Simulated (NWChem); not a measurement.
# SnH3Cl: NMR shielding calculation (part 1 of 3)

The run: NMR shielding calculation of SnH3Cl. Method and program: HCTH/120/STO-3G, RKS, dispersion D3(BJ), COSMO solvent cs2 (NWChem 7.3.0).

The geometry comes from this level: PBE0-D4/def2-TZVP.

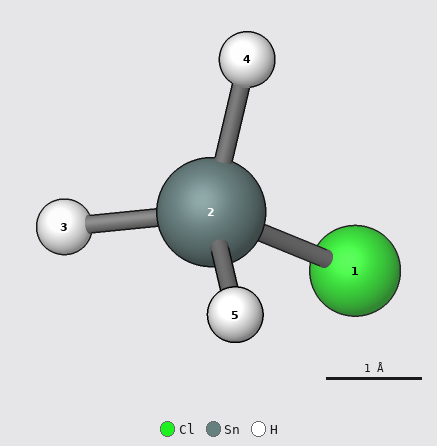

**Figure 1.** The input geometry (ball-and-stick view, seen at a tilt; atoms are numbered from 1 in the order of the input). Sticks mark near contacts.

## The input
```
start clh3sn
title "ClH3Sn HCTH 120"
memory total 2200 mb
charge 0

geometry units angstrom autosym 0.1 nocenter noautoz
  Cl      -1.839400       0.332400       1.029900
  Sn       0.168900      -0.044500      -0.097500
  H       -0.120500       0.362900      -1.722400
  H        0.522700      -1.694200       0.111100
  H        1.318200       0.969900       0.637400
end

basis cartesian
  * library STO-3G
end

cosmo
  solvent cs2
end

dft
  xc hcth120
  disp vdw 4
  grid fine
  convergence energy 1e-08 diis 4
  maxiter 150
end

property
  shielding
end

set lindep:tol 0.0001
task dft property
```

Hardware: 1 thread of AMD EPYC (Zen 5), 16 GiB of memory available, shared host.

Launch command:
```bash
nwchem clh3sn.nw > clh3sn.out
```

## What the program printed
```
Northwest Computational Chemistry Package (NWChem) 7.3.0
             --------------------------------------------------------

           Job information
           ---------------

    nwchem branch   = 7.3.0
    use scalapack   = T
    input           = clh3sn.nw
    prefix          = clh3sn.
    data base       = ./clh3sn.db
    status          = startup
    nproc           =        1

           Memory information
           ------------------

    heap     =     72089594 doubles =      550.0 Mbytes
    stack    =     72089599 doubles =      550.0 Mbytes
    global   =    144179200 doubles =     1100.0 Mbytes (distinct from heap & stack)
    total    =    288358393 doubles =     2200.0 Mbytes
    verify   = yes
    hardfail = no

           Directory information
           ---------------------

  0 permanent = .
  0 scratch   = .

                                NWChem Input Module
                                -------------------

                                  ClH3Sn HCTH 120
                                  ---------------

 Scaling coordinates for geometry "geometry" by  1.889725989
 (inverse scale =  0.529177249)

 C3  symmetry detected

                             Geometry "geometry" -> ""
                             -------------------------

 Output coordinates in angstroms (scale by  1.889725989 to convert to a.u.)

  No.       Tag          Charge          X              Y              Z
 ---- ---------------- ---------- -------------- -------------- --------------
    1 Cl                  17.0000     0.00000000     0.00000000     1.81937516
    2 Sn                  50.0000     0.00000000     0.00000000    -0.51436716
    3 H                    1.0000    -1.58875440     0.38064673    -0.98451041
    4 H                    1.0000     0.46472746    -1.56622504    -0.98451041
    5 H                    1.0000     1.12402694     1.18557831    -0.98451041

      Atomic Mass
      -----------

      Cl                34.968850
      Sn               117.901800
      H                  1.007825

 Effective nuclear repulsion energy (a.u.)     248.3070229601

            Nuclear Dipole moment (a.u.)
            ----------------------------
        X                 Y               Z
 ---------------- ---------------- ----------------
    -0.0000000000     0.0000000000     4.2660343426

      Symmetry information
      --------------------

 Group name             C3
 Group number              5
 Group order               3
 No. of unique centers     3

      Symmetry unique atoms

     1    2    3

            XYZ format geometry
            -------------------
     5
 geometry
 Cl                    0.00000000     0.00000000     1.81937516
 Sn                    0.00000000     0.00000000    -0.51436716
 H                    -1.58875440     0.38064673    -0.98451041
 H                     0.46472746    -1.56622504    -0.98451041
 H                     1.12402694     1.18557831    -0.98451041

 ==============================================================================
                                internuclear distances
 ------------------------------------------------------------------------------
       center one      |      center two      | atomic units |  angstroms
 ------------------------------------------------------------------------------
    2 Sn               |   1 Cl               |     4.41013  |     2.33374
    3 H                |   2 Sn               |     3.21257  |     1.70002
    4 H                |   2 Sn               |     3.21257  |     1.70002
    5 H                |   2 Sn               |     3.21257  |     1.70002
 ------------------------------------------------------------------------------
                         number of included internuclear distances:          4
 ==============================================================================

 ==============================================================================
                                 internuclear angles
 ------------------------------------------------------------------------------
        center 1       |       center 2       |       center 3       |  degrees
 ------------------------------------------------------------------------------
    1 Cl               |   2 Sn               |   3 H                |   106.05
    1 Cl               |   2 Sn               |   4 H                |   106.05
    1 Cl               |   2 Sn               |   5 H                |   106.05
    3 H                |   2 Sn               |   4 H                |   112.66
    3 H                |   2 Sn               |   5 H                |   112.66
    4 H                |   2 Sn               |   5 H                |   112.66
 ------------------------------------------------------------------------------
                            number of included internuclear angles:          6
 ==============================================================================

 Summary of "ao basis" -> "" (cartesian)
 ------------------------------------------------------------------------------
       Tag                 Description            Shells   Functions and Types
 ---------------- ------------------------------  ------  ---------------------
 *                           STO-3G                   on all atoms

                              NWChem Property Module
                              ----------------------

                                  ClH3Sn HCTH 120

  itol2e modified to match energy
  convergence criterion.

                                 NWChem DFT Module
                                 -----------------

                                  ClH3Sn HCTH 120

                      Basis "ao basis" -> "ao basis" (cartesian)
                      -----
  [basis functions not shown]

 Summary of "ao basis" -> "ao basis" (cartesian)
 ------------------------------------------------------------------------------
       Tag                 Description            Shells   Functions and Types
 ---------------- ------------------------------  ------  ---------------------
 Cl                          STO-3G                  5        9   3s2p
 Sn                          STO-3G                 11       29   5s4p2d
 H                           STO-3G                  1        1   1s

 Summary of "ao basis" -> "ao basis" (cartesian)
 ------------------------------------------------------------------------------
       Tag                 Description            Shells   Functions and Types
 ---------------- ------------------------------  ------  ---------------------
 Cl                          STO-3G                  5        9   3s2p
 Sn                          STO-3G                 11       29   5s4p2d
 H                           STO-3G                  1        1   1s

 in cosmo_initialize ...
 calling solv_data for solv:cs2

 solvent parameters
 solvname_short: cs2
 solvname_long:  carbon disulfide
 dielec:        2.6105

          ---------------
          -cosmo- solvent
          ---------------
 Cosmo: York-Karplus, doi: 10.1021/jp992097l
 dielectric constant -eps-     =   2.61
 screen = (eps-1)/(eps    )    =   0.61693
 surface charge correction     = lagrangian

   van der Waals surface
 --------------------------

 ---------- ATOMIC COORDINATES (A.U.) ------------ VDWR(ANG.) --
     1    0.00000000    0.00000000    3.43812053     2.050
     2    0.00000000    0.00000000   -0.97201300     2.223
     3   -3.00231049    0.71931802   -1.86045491     1.300
     4    0.87820757   -2.95973616   -1.86045491     1.300
     5    2.12410292    2.24041814   -1.86045491     1.300
 number of segments per atom =         32
 number of   points per atom =         32
 atom (   nspa,  nppa )
 ----------------------
    1 (     28,     0 )       0
    2 (     22,     0 )       0
    3 (     20,     0 )       0
    4 (     20,     0 )       0
    5 (     18,     0 )       0
 number of -cosmo- surface points =      108
 molecular surface =     99.508 angstrom**2
 molecular volume  =     78.348 angstrom**3
 G(cav/disp)       =      1.358 kcal/mol
 -lineq- algorithm             =   0
 -bem- low  level              =   2
 -bem- from -octahedral-
 gaussian surface charge width =   4.50000
 degree of switching           =   1.00000
 switching function tolerance  =   0.00010
 atomic radii =
 --------------
    1 17.000  2.050
    2 50.000  2.223
    3  1.000  1.300
    4  1.000  1.300
    5  1.000  1.300
 ...... end of -cosmo- initialization ......

  Caching 1-el integrals

            General Information
            -------------------
          SCF calculation type: DFT
          Wavefunction type:  closed shell.
          No. of atoms     :     5
          No. of electrons :    70
           Alpha electrons :    35
            Beta electrons :    35
          Charge           :     0
          Spin multiplicity:     1
          Use of symmetry is: off; symmetry adaption is: off
          Maximum number of iterations: 150
          AO basis - number of functions:    41
                     number of shells:    19
          Convergence on energy requested:  1.00D-08
          Convergence on density requested:  1.00D-05
          Convergence on gradient requested:  5.00D-04

              XC Information
              --------------
                     HCTH120  Method XC Functional
                      HCTH120  Exchange Functional  1.000
                   HCTH120  Correlation Functional  1.000

             Grid Information
             ----------------
          Grid used for XC integration:  fine
          Radial quadrature: Mura-Knowles
          Angular quadrature: Lebedev.
          Tag              B.-S. Rad. Rad. Pts. Rad. Cut. Ang. Pts.
          ---              ---------- --------- --------- ---------
          Cl                  1.00      123           9.0       770
          Sn                  1.45      141           7.0       974
          H                   0.35       60           8.0       590
          Grid pruning is: on
          Number of quadrature shells:   444
          Spatial weights used:  Erf1

          Convergence Information
          -----------------------
          Convergence aids based upon iterative change in
          total energy or number of iterations.
          Levelshifting, if invoked, occurs when the
          HOMO/LUMO gap drops below (HL_TOL):  1.00D-02
          DIIS, if invoked, will attempt to extrapolate
          using up to (NFOCK):  4 stored Fock matrices.

                    Damping( 0%)  Levelshifting(0.5)       DIIS
                  --------------- ------------------- ---------------
          dE  on:    start            ASAP                start
          dE off:    2 iters        150 iters           150 iters

      Screening Tolerance Information
      -------------------------------
          Density screening/tol_rho:  1.00D-11
          AO Gaussian exp screening on grid/accAOfunc:  18
          CD Gaussian exp screening on grid/accCDfunc:  20
          XC Gaussian exp screening on grid/accXCfunc:  20
          Schwarz screening/accCoul:  1.00D-09

      Dispersion Parameters
      ---------------------

           DFT-D3BJ Model
          s6 scale factor  :        1.000000000000
          s8 scale factor  :        1.082100000000
          a1 parameter     :        0.356300000000
          a2 parameter     :        4.335900000000
              vdW contrib  :       -0.006006117656

 Setting tolerance for linear dependence to 1.00D-04

      Superposition of Atomic Density Guess
      -------------------------------------

 Sum of atomic energies:       -6419.14392009

      Non-variational initial energy
      ------------------------------

 Total energy =   -6418.950703
 1-e energy   =   -9380.933481
 2-e energy   =    2713.675755
 HOMO         =      -0.252638
 LUMO         =       0.270624

   Time after variat. SCF:      0.1
   Time prior to 1st pass:      0.1

 Grid_pts file          = ./clh3sn.gridpts.0
 Record size in doubles =  12289        No. of grid_pts per rec  =   3070
 Max. records in memory =    156        Max. recs in file   = *********

           Memory utilization after 1st SCF pass:
           Heap Space remaining (MW):       36.62            36615682
          Stack Space remaining (MW):       72.09            72089220
```

Cost: the NWChem run behind this (5 atoms in its input) needed 7.5 s of wall time on one thread of AMD EPYC 9R45 (Zen 5). The machine was shared, so the time is rough.
